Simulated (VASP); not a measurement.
# Electronic density of states of W

Tungsten (W) in the cubic space group Im3̄m; a = 3.171 Å. A PBE calculation by VASP (13 × 13 × 13 k-points). The cell was relaxed with PBE. Zero is the Fermi level.

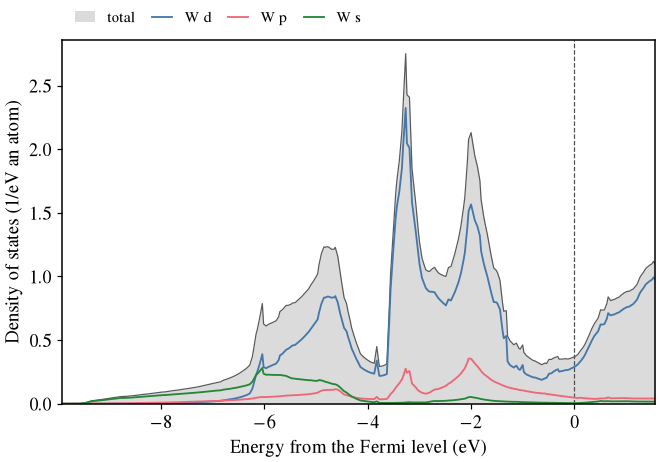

At the Fermi level there are 0.37 states per eV and atom; within 0.3 eV of it the states are mostly W d (about 80 %). The filled states reach without a break from zero down to about −9.4 eV and hold 6 electrons an atom; taken together they are mostly W d (about 70 %). The curves by orbital and the shares of the total count only what lies inside spheres round the atoms; the rest lies between them. No spin–orbit coupling is included, which for W changes the states noticeably.

Cost of the run (VASP, SCF and DOS, PBE, W, 1 atom, k-mesh 13×13×13, cutoff 400 eV): 7 s of wall time on 2 MPI ranks of AMD EPYC 7R43 (Zen 3), shared host.
